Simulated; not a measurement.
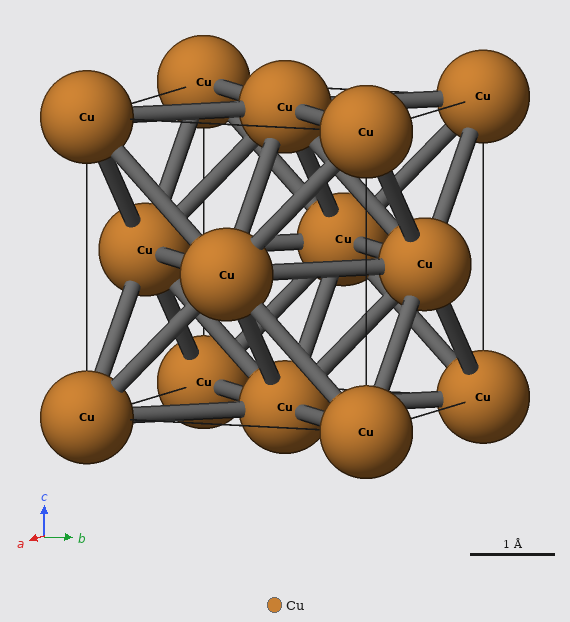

**Figure 1.** The structure (ball-and-stick view of the cell 2 times as large as that of the calculation, set on its symmetry axes, seen slightly off an axis). Near neighbours in the crystal (not all of them lie inside the picture): Cu has 12 Cu at 2.57 Å.

# Single-point calculation of Cu

The run: single-point calculation of Cu (Fm-3m, 2 atoms in the cell). Method and program: DFT PBE, scalar-relativistic, plane waves, PAW, no spin polarisation.

The structure derives from an entry of the Crystallography Open Database. It belongs to a series of runs on one base structure; here: the relaxed cell repeated 2 times.

The input:
```yaml
crystal:
  lattice:
    - [0.0, -1.8148741278, -1.8148741278]
    - [0.0, 1.8148741278, -1.8148741278]
    - [3.6297482556, 0.0, 0.0]
  atoms:
    - { symbol: Cu, position: [0.5, 0.5, 0.5] }
    - { symbol: Cu, position: [0.0, 0.0, 0.0] }
basis:
  ecutwfc: 420
kpoints:
  mp_grid: { grid: [14, 14, 10] }
hamiltonian:
  xc: pbe
scf:
  occupations: { method: gaussian, width: 0.15 }
output:
  forces: true
  stress: true
  eigenvalues: true
  write_density: true
  write_potential: true
  elf: true
  volumetric_format: npy
```

Machine: 1 thread of AMD EPYC (Zen 5), 64 GiB of memory available, shared host.

Launched with:
```bash
dft run input.yaml --threads 1 --pin off --max-ram 2560MiB --backend cpu --events-out ev --progress --plain --runs-dir out
```

What the program printed:
```
Engine: dft, x86_64-unknown-linux-gnu
Pseudopotentials: kind: paw
Pseudopotential: Cu, paw, valence charge 19, recommended cutoff 420 eV (normal), Cu.paw
Functional definition: PBE
  parameter kappa = 0.804
  parameter beta = 0.06672455060314922
  exchange = pbe_x(kappa = kappa, mu = beta*pi^2/3)
  correlation = pbe_c(beta = beta)
Crystal: 2 atoms, lattice volume = 23.911 Å³
Basis set: ecut = 420 eV, 481 PW (Γ), exchange–correlation on 36×36×50 points (8 copies of the dense FFT grid, shifted against one another)
Bands: 23, of which v1, the nominal top of the filled ones, is band 19 counted from 1 (18 counted from 0)
Symmetry: 32 space group operations
Space group: Fm-3m (ITA 225), of the structure as read, at distance tolerance 2.9e-5 Å
k-points: 216 of 1960
Non-local potential: Cu, projectors of the file, l = 0: 3, l = 1: 2, l = 2: 3, l = 3: 1
PAW form: soft (Blöchl's): semilocal exchange-correlation on the pseudo side does not see the compensation charge
PAW one-centre angular grid: Cu, 590 points (default); XC on 64 Gauss nodes
Initial density: superposition of atomic densities (neutral atoms: chi_scale 0, normalization atom), corrected by the library's trained network
Initial wavefunctions: pseudopotential atomic-orbital guess
Functional: x = pbe(κ = 0.804, μ = 0.2195149727645171), c = pbe(β = 0.06672455060314922)
SCF iter   1: F=—  HF=-13250.351980 eV  |F-HF|=—  |Δ(HF+E_count)|=         —  Δρ=8.09e-4  dr2=4.23e-5  ethr=1.77e-3  ⟨swp⟩=4.7  Hψ=17917  notcnv=0
preconditioner: auto → none  [metal: Δε(μ)=0.054 eV  Ē_g=10.643 eV  σ=0.150 eV  W_gap=0.20  n_scr=6 (ndim 8)  ℏωp=35.6 eV  f_vac=0.000  D(μ)=0.57/eV (n_scr^D=2)  sad-step TF]
SCF iter   2: F=—  HF=-13250.352304 eV  |F-HF|=—  |Δ(HF+E_count)|=   3.25e-4  Δρ=5.54e-4  dr2=3.07e-5  ethr=1.11e-7  ⟨swp⟩=3.1  Hψ=13240  notcnv=0  defer=1
SCF iter   3: F=—  HF=-13250.352337 eV  |F-HF|=—  |Δ(HF+E_count)|=   3.24e-5  Δρ=2.74e-4  dr2=8.57e-6  ethr=8.07e-8  ⟨swp⟩=2.0  Hψ=7313  notcnv=0  defer=1
SCF iter   4: F=—  HF=-13250.352334 eV  |F-HF|=—  |Δ(HF+E_count)|=   2.45e-6  Δρ=3.07e-5  dr2=8.21e-8  ethr=2.26e-8  ⟨swp⟩=2.0  Hψ=7145  notcnv=0  defer=1
iter 5 did not close the SCF: its close was put off for the readings that it lacked (scf_convergence_deferred on its scf_iter line)
SCF iter   5: F=-13250.352334 eV  HF=-13250.352334 eV  |F-HF|=5.05e-9  |Δ(HF+E_count)|=   7.85e-8  Δρ=6.45e-6  dr2=2.41e-9  ethr=2.16e-10  ⟨swp⟩=2.2  Hψ=8112  notcnv=0  defer=1
SCF iter   6: F=-13250.352334 eV  HF=-13250.352334 eV  |F-HF|=9.09e-12  |Δ(HF+E_count)|=   6.07e-9  Δρ=7.28e-7  dr2=4.78e-11  ethr=6.33e-12  ⟨swp⟩=5.2  Hψ=27338  notcnv=0
SCF 1 converged in 6 iterations: F = -13250.352334 eV  dr2 = 4.78e-11
  greatest PAW one-centre occupation: 1.000 electrons in one spin orbital (limit 2), on the Cu atom at site 1 (counted from 0), in its partial waves of l = 0
```

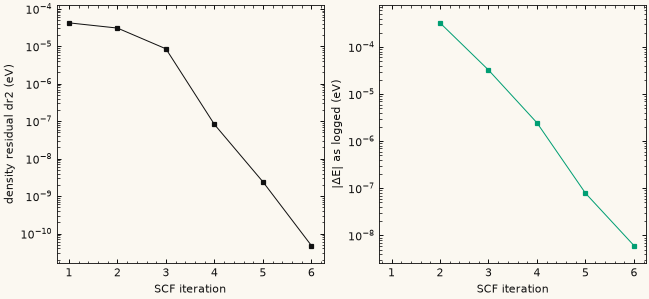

**Figure 2.** Convergence of the self-consistent field: density residual dr2 and size of the energy change against the SCF iteration. The residual falls at every step.

```
SCF converged after 6 iterations
Free energy (F): -13250.352334 eV
Harris-Foulkes:  -13250.352334 eV  (|F-HF|=9.09e-12)
Internal energy: -13250.345894 eV  (E = F + TS)
E sigma→0 (E₀):  -13250.349114 eV
Entropy (-TS):   -0.006440 eV (-3.220 meV/atom)
Fermi energy:    16.520459 eV
--- Per-component energies (eV) ---
  E_band       = -727.363754
  E_kinetic    = 599.592465
  E_local      = -8145.625424  (includes V_loc(G=0)·N_el)
  E_nonlocal   = 779.781991
  E_hartree    = 3586.901962
  E_xc         = -178.968516
  E_vxc        = -230.944926  (∫ρ·V_xc dr)
  E_paw        = -3325.909519  (= ΣΔE_a)
  E_vpaw       = -903.972697  (= ΣTr[D̂ρ^β])
  E_aug_tail   = 0.000488  (compensation charges beyond the density's cutoff)
  E_ewald      = -6566.119341
  E_smearing   = -0.006440  (= −TS)
  E_closure    = -0.000000  (closes the sum)
  Σ components = -13250.352334   (vs F -13250.352334, Δ=0.00e0)
--- Forces (eV/Å), atoms counted from 1 ---
  atom   1  Cu     0.00000000    -0.00000000     0.00000000
  atom   2  Cu     0.00000000    -0.00000000    -0.00000000
  max |Σ_I F_I| component: 8.58e-30 eV/Å
--- Stress (GPa, compression-positive) ---
       -0.141660       0.000000       0.000000
        0.000000       0.073632      -0.000000
        0.000000      -0.000000       0.073632
  P = ⅓ Tr σ = 0.0019 GPa (0.019 kbar)
--- Band table (eV; the first three rows and the last of 216) ---
  k-point 0: bands = ["-96.0400", "-96.0227", "-53.4519", "-53.3941", "-53.3941", "-53.3548", "-53.3548", "-53.3546", "7.1892", "11.6979", "12.1584", "13.5410", "13.5410", "13.5416", "14.3582", "14.3592", "14.9053", "15.0659", "15.0659", "17.9628", "23.5262", "29.4327", "29.4327"]
  k-point 1: bands = ["-96.0395", "-96.0231", "-53.4496", "-53.3932", "-53.3932", "-53.3570", "-53.3558", "-53.3558", "7.3099", "11.6937", "12.1905", "13.5059", "13.5695", "13.5695", "14.3268", "14.3713", "14.8916", "15.0163", "15.0163", "17.2579", "24.4709", "29.6091", "29.6091"]
  k-point 2: bands = ["-96.0382", "-96.0243", "-53.4429", "-53.3904", "-53.3904", "-53.3640", "-53.3586", "-53.3586", "7.6682", "11.6441", "12.2839", "13.4027", "13.6543", "13.6543", "14.2350", "14.4094", "14.8519", "14.8773", "14.8773", "15.9180", "26.5590", "30.1267", "30.1267"]
  k-point 215: bands = ["-96.0227", "-96.0227", "-53.4232", "-53.4232", "-53.4232", "-53.4232", "-53.3944", "-53.3944", "12.4328", "12.4328", "13.0329", "13.0329", "13.0329", "13.0329", "14.3169", "14.3169", "15.0672", "15.0672", "22.6393", "22.6393", "22.6393", "22.6393", "24.7478"]
```

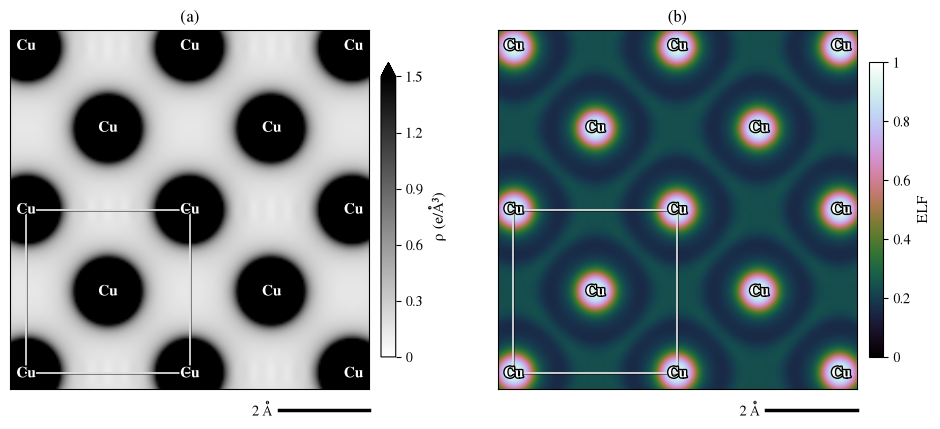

**Figure 3.** (a) valence charge density (pseudo); (b) ELF on the (001) plane of the conventional cell. Atoms in the plane: Cu. Cu–Cu (2.57 Å): ρ at the midpoint is about 0.26 e/Å³; the ELF is about 0.20 at the midpoint (no localised pair between them). Away from the nuclei the density in this plane falls to 0.12 e/Å³ at its lowest. The strong features right at Cu lie inside the PAW spheres (semicore, d or f shells) and say nothing about bonding. Core electrons are frozen (PAW), so the fields are smoothed inside the atomic spheres.

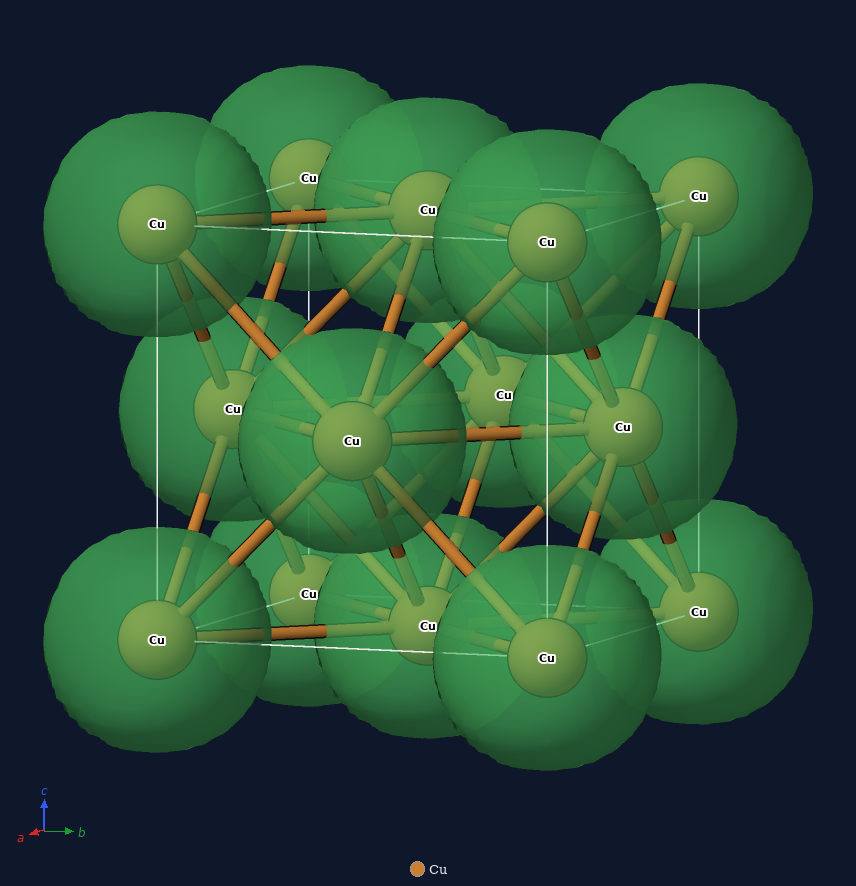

**Figure 4.** Isosurface of the valence electron density at 0.4 e/Å³ (green), seen slightly off an axis. Sticks mark near contacts. The outline is the cell set on symmetry axes. At this value the density breaks into separate islands; it holds about 90 % of the electrons treated as valence (semicore included). It is pinched off along the Cu–Cu (2.57 Å) contacts. On the grid the lowest density along these lines, outside the cores, is 0.26 e/Å³ (Cu–Cu, 2.57 Å).

Summary:

| quantity | value |
| --- | --- |
| outcome | converged |
| space group (tolerance 0.01 Å) | Fm-3m (225) |
| electrons treated | 38 |
| free energy | −13250.3523 eV |
| Fermi energy | 16.520 eV |
| gap on the k-point mesh | none (metallic) |
| pressure | 0.00 GPa |
| largest force (length of the vector) | under 0.001 eV/Å |
| wall time | 2.4 s |
| peak memory | 0.43 GiB |
